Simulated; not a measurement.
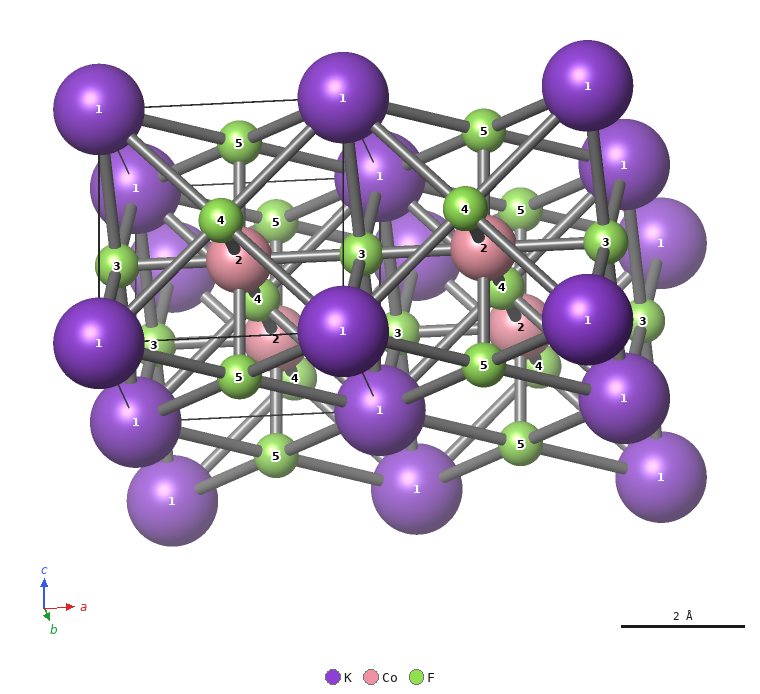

*The structure (ball-and-stick view of the cell of the calculation, repeated 2 × 2 × 1, seen at an oblique angle; atoms are numbered from 1 in the order of the input). An atom can appear more than once, as a periodic image.*

Single-point calculation of KCoF3

KCoF3 (Pm-3m, 5 atoms in the cell), computed with DFT r2SCAN, scalar-relativistic, plane waves, PAW, spin-polarised.

The structure derives from an entry of the Crystallography Open Database. Figures and captions count atoms from 1; the log counts them from 0 in places.

## Input
```yaml
crystal:
  lattice:
    - [4.0372700682, 0.0, 0.0]
    - [0.0, 4.0372700682, 0.0]
    - [0.0, 0.0, 4.0372700682]
  atoms:
    - { symbol: K, position: [0.0, 0.0, 0.0] }
    - { symbol: Co, position: [0.5, 0.5, 0.5], spin: 2.88 }
    - { symbol: F, position: [0.0, 0.5, 0.5] }
    - { symbol: F, position: [0.5, 0.0, 0.5] }
    - { symbol: F, position: [0.5, 0.5, 0.0] }
basis:
  ecutwfc: 500
kpoints:
  mp_grid: { grid: [10, 10, 10] }
  band_path: { path: [VBM, CBM], npoints: 2 }
hamiltonian:
  xc: r2scan
scf:
  occupations: { method: gaussian, width: 0.1 }
output:
  forces: false
  stress: false
  eigenvalues: true
  populations: true
magnetization:
  spin_polarized: true
checkpoint:
  read: start.run
  write: ck
  compress: false
  write_wavefunctions: false
  write_every: 100000
```

Hardware: 1 thread of Intel Xeon @ 2.50GHz (Skylake/Cascade Lake), 16 GiB of memory available, shared host.

Run as:
```bash
dft run input.yaml --threads 1 --pin off --max-ram 2560MiB --backend cpu --events-out ev --progress --plain --runs-dir out
```

## Output
```
checkpoint.read: the saved state is not known to keep all of this run's symmetry; the run is made under 12 of its 48 symmetry operations, on 116 k-points of its mesh in the place of 56
Engine: dft, x86_64-unknown-linux-gnu
Pseudopotentials: kind: paw
Pseudopotential: K, paw, valence charge 9, recommended cutoff 500 eV (meta_gga), K.paw
Pseudopotential: Co, paw, valence charge 17, recommended cutoff 500 eV (meta_gga), Co.paw
Pseudopotential: F, paw, valence charge 7, recommended cutoff 500 eV (meta_gga), F.paw
Functional definition: r2SCAN
  parameter k0 = 0.174
  parameter k1 = 0.065
  parameter a1 = 4.9479
  exchange = r2scan_x(k0 = k0, k1 = k1, a1 = a1)
  correlation = r2scan_c
Crystal: 5 atoms, lattice volume = 65.806 Å³
Basis set: ecut = 500 eV, 1743 PW (Γ), exchange–correlation on 120×120×120 points (64 copies of the dense FFT grid, shifted against one another)
Bands: 30, of which v1, the nominal top of the filled ones, is band 24 counted from 1 (23 counted from 0)
Symmetry: 12 space group operations
k-points: 116 of 1000
Non-local potential: K, projectors of the file, l = 0: 3, l = 1: 2, l = 2: 2
Non-local potential: Co, projectors of the file, l = 0: 3, l = 1: 2, l = 2: 3, l = 3: 1
Non-local potential: F, projectors of the file, l = 0: 2, l = 1: 2, l = 2: 1
PAW form: soft (Blöchl's): semilocal exchange-correlation on the pseudo side does not see the compensation charge
PAW frozen core: K, regenerated for the run's functional (the file was generated under x = pbe(κ = 0.804, μ = 0.2195149727645171), c = pbe(β = 0.06672455060314922))
PAW frozen core: Co, regenerated for the run's functional (the file was generated under x = pbe(κ = 0.804, μ = 0.2195149727645171), c = pbe(β = 0.06672455060314922))
PAW frozen core: F, regenerated for the run's functional (the file was generated under x = pbe(κ = 0.804, μ = 0.2195149727645171), c = pbe(β = 0.06672455060314922))
PAW one-centre angular grid: K, 302 points (default); XC on 160 Gauss nodes
PAW one-centre angular grid: Co, 590 points (default); XC on 160 Gauss nodes
PAW one-centre angular grid: F, 302 points (default); XC on 160 Gauss nodes
Initial density: read from a saved state, or passed on in memory by an earlier SCF of this step, an earlier step, the calling program or the single point that the run made first
Stability of the state it starts from, as read at its close in the collinear treatment: not read negative (lowest Ritz value 0.69 of the free energy's curvature over one without interaction, by its minimisation under the symmetry group of the SCF that read it); nothing settles its magnetic order
Starting moments: Σ|m| = 2.88 μB on 1 of 5 sites; this step starts from the density that it was given
Initial wavefunctions: pseudopotential atomic-orbital guess
Functional: x = r2scan, c = r2scan; τ floored in thin density (d = 2e-4 eV/Å³)
iter 1 solved again at ethr=1.66e-7 eV; its pass at ethr=3.10e-3 eV (dr2=7.81e-5 eV) is discarded
SCF iter   1: F=—  HF=-9107.625472 eV  |F-HF|=—  |Δ(HF+E_count)|=         —  Δρ=3.65e-6 (↑3.65e-6 ↓2.89e-6)  dr2=1.05e-8  dr2_τ=3.83e-10  dr2_m=4.61e-10  M=3.000 μB ∫|m|=3.034 μB  β_m=1.20  ethr=1.66e-7  ⟨swp⟩=3.2  Hψ=48247  notcnv=0
eigensolver tolerance schedule: the retry pair's looser diagonalisation over-reported the residual by 7459.34 of it (diagonalisation noise at 0.67 of the residual, at the tolerance the schedule requests for it); recorded, not acted on — ethr = c·dr2/N_el stays at c = 1.0e-1
preconditioner: auto → Resta (q_TF=auto, 2.579 Å⁻¹)  ε∞=4.0  [insulator: Δε(μ)=1.095 eV  Ē_g=16.144 eV  σ=0.100 eV  W_gap=1.00  n_scr=18 (ndim 8)  ℏωp=27.8 eV  f_vac=0.067  D(μ)=0.00/eV (n_scr^D=0)  ε∞_Penn≈4.0]
spin=Collinear: Resta preconditioning applied to the charge; magnetization (m = ρ↑ − ρ↓) channel mixes plain (no charge-response kernel on spin).
SCF iter   2: F=-9107.625472 eV  HF=-9107.625472 eV  |F-HF|=6.80e-10  |Δ(HF+E_count)|=   1.21e-7  Δρ=2.46e-6 (↑2.46e-6 ↓2.19e-6)  dr2=7.55e-9  dr2_τ=1.96e-10  dr2_m=5.12e-11  M=3.000 μB ∫|m|=3.034 μB  ethr=2.23e-11  ⟨swp⟩=6.4  Hψ=28136  notcnv=0
SCF 1 converged in 2 iterations: F = -9107.625472 eV  dr2 = 7.55e-9
  greatest PAW one-centre occupation: 1.008 electrons in one spin orbital (limit 2), on the Co atom at site 1 (counted from 0), in its partial waves of l = 1
Symmetry: 4 space group operations
k-points: 282 of 1000
Initial wavefunctions: those read from a saved state, or passed on in memory by an earlier step or the calling program
iter 1 solved again at ethr=1.61e-11 eV; its pass at ethr=2.13e-6 eV (dr2=7.55e-9 eV) is discarded
SCF iter   1: F=—  HF=-9107.625472 eV  |F-HF|=—  |Δ(HF+E_count)|=         —  Δρ=2.46e-6 (↑2.46e-6 ↓2.19e-6)  dr2=7.55e-9  dr2_τ=1.96e-10  dr2_m=5.08e-11  M=3.000 μB ∫|m|=3.034 μB  ethr=1.61e-11  ⟨swp⟩=1.0  Hψ=82351  notcnv=0
spin=Collinear: Resta preconditioning applied to the charge; magnetization (m = ρ↑ − ρ↓) channel mixes plain (no charge-response kernel on spin).
SCF iter   2: F=-9107.625472 eV  HF=-9107.625472 eV  |F-HF|=3.72e-9  |Δ(HF+E_count)|=   2.80e-9  Δρ=2.48e-6 (↑1.23e-6 ↓2.48e-6)  dr2=5.00e-9  dr2_τ=5.31e-11  dr2_m=3.97e-10  M=3.000 μB ∫|m|=3.034 μB  ethr=1.61e-11  ⟨swp⟩=1.0  Hψ=70474  notcnv=0
SCF 2 converged in 2 iterations: F = -9107.625472 eV  dr2 = 5.00e-9
this state was not tested for a lower state beside it, because the mixer in use, unlike msr1, does not test its closes by its own steps (another_mixer; see scf.mixing.algorithm and scf.lower_state_search)
NSCF: frozen V_eff on 32 k-points
NSCF: frozen V_eff on 32 k-points
NSCF: frozen V_eff on 32 k-points
NSCF: frozen V_eff on 32 k-points
NSCF: frozen V_eff on 31 k-points
NSCF: frozen V_eff on 11 k-points
NSCF: frozen V_eff on 10 k-points
NSCF: frozen V_eff on 10 k-points
NSCF: frozen V_eff on 5 k-points
NSCF: frozen V_eff on 3 k-points
SCF converged after 2 iterations
Magnetization: 3.0000 μB (25.0000 up, 22.0000 down)
Absolute magnetization: 3.0307 μB (∫|ρ↑−ρ↓|, with the PAW one-centre terms)
Spin contamination: 0.0035 ħ² per cell (⟨S²⟩ above its minimum at these occupations)
Per-site moments (μB) at R_I (Å): [(-0.0011307426787682138, 1.1775971801160992), (2.62108350248189, 0.8326869515662499), (0.06822941692999421, 0.8326869515662499), (0.06822941692999418, 0.8326869515662499), (0.06822941692999389, 0.8326869515662499)]
Free energy (F): -9107.625472 eV
Harris-Foulkes:  -9107.625472 eV  (|F-HF|=6.80e-10)
Internal energy: -9107.625472 eV  (E = F + TS)
E sigma→0 (E₀):  -9107.625472 eV
Fermi energy:    7.557867 eV
--- Per-component energies (eV) ---
  E_band       = -632.340627
  E_kinetic    = 1320.779596
  E_local      = -6409.257256  (includes V_loc(G=0)·N_el)
  E_nonlocal   = 704.124166
  E_hartree    = 2604.186348
  E_xc         = -525.882024
  E_vxc        = -758.739295  (∫ρ·V_xc dr)
  E_paw        = -2927.178706  (= ΣΔE_a)
  E_vpaw       = -748.144352  (= ΣTr[D̂ρ^β])
  E_aug_tail   = 0.002980  (compensation charges beyond the density's cutoff)
  E_vtau       = 50.515577  (kinetic-family band-sum trace: ∫τ·v_τ [+ j·A + Jᵃ·Aᵃ] dr)
  E_ewald      = -3873.815010
  E_core_change = -0.585566  (= ΣΔE_core)
  E_smearing   = -0.000000  (= −TS)
  E_closure    = -0.000000  (closes the sum)
  Σ components = -9107.625472   (vs F -9107.625472, Δ=0.00e0)
--- Band table (eV; the first three rows and the last of 232) ---
  k-point 0 ↑: bands = ["-93.7053", "-56.0242", "-55.3079", "-55.3079", "-23.5206", "-18.3616", "-17.8175", "-17.8175", "-6.2513", "-6.2391", "-6.2391", "0.3811", "0.4149", "0.4149", "2.2365", "2.2365", "2.2805", "2.4553", "2.4913", "2.4913", "3.0658", "3.7883", "3.7883", "4.5323", "4.5323", "10.2914", "13.8730", "13.8730", "16.3998", "16.4371"]
  k-point 1 ↑: bands = ["-93.7052", "-56.0242", "-55.3079", "-55.3079", "-23.5183", "-18.3505", "-17.8252", "-17.8168", "-6.2486", "-6.2372", "-6.2347", "0.2953", "0.4037", "0.4246", "2.1490", "2.2064", "2.2442", "2.2955", "2.4267", "2.4553", "3.1616", "3.7920", "4.0046", "4.5658", "4.6005", "10.4745", "13.9589", "13.9769", "16.4144", "16.4723"]
  k-point 2 ↑: bands = ["-93.7052", "-56.0243", "-55.3080", "-55.3078", "-23.5122", "-18.3203", "-17.8465", "-17.8152", "-6.2449", "-6.2290", "-6.2231", "0.0290", "0.4291", "0.4521", "1.9321", "1.9859", "2.0792", "2.1784", "2.3754", "2.3951", "3.3273", "3.7985", "4.3781", "4.6790", "4.7652", "10.9917", "14.1895", "14.2284", "16.4423", "16.4889"]
  k-point 115 ↓: bands = ["-89.0316", "-51.1309", "-51.0027", "-51.0027", "-23.4694", "-17.7568", "-17.7549", "-17.7549", "-6.4154", "-6.4053", "-6.4053", "-1.0035", "0.8928", "0.8928", "1.0883", "1.0883", "1.1501", "2.9634", "2.9660", "2.9660", "7.0054", "7.0054", "8.9292", "10.9678", "10.9678", "14.2192", "14.2472", "14.2472", "17.8234", "17.8234"]
--- Löwdin populations: 5 sites ---
  site symbol       q [e]    m [muB]
     0      K      8.1758    -0.0003
     1     Co     15.5898     2.7484
     2      F      7.6922     0.0820
     3      F      7.6922     0.0820
     4      F      7.6922     0.0820
  spilling = 0.003355 (of n_electrons = 47.000000)
```

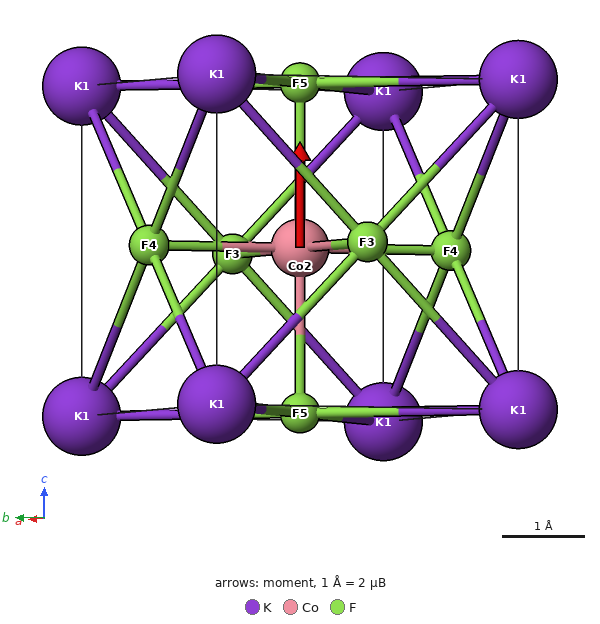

*Magnetic moments of the sites as red arrows (ball-and-stick view of the cell of the calculation, seen at an oblique angle; atoms are numbered from 1 in the order of the input); small moments hardly show. The run is collinear, so the axis drawn is arbitrary.*

Site moments: Co2 (2.62 μB); all 3 F atoms (0.07 μB). They are counted near the atoms and needn't add up to the moment of the cell.

## Key numbers

```tsv
quantity	value
outcome	converged
space group (tolerance 0.01 Å)	Pm-3m (221)
electrons treated	47
free energy	−9107.6255 eV
Fermi energy	7.558 eV
gap on the k-point mesh	1.10 eV
gap on the band path	1.10 eV
net moment of the cell	3.00 μB
integrated absolute moment	3.03 μB
wall time	1.9 min
peak memory	1.2 GiB
```

The electronic state found may not be the lowest one. Notes on the run: the search outside the symmetry group is no proof of a minimum; the state was not tested for a lower one. Semilocal DFT without U tends to delocalise the d electrons of such compounds and to underestimate the gap.
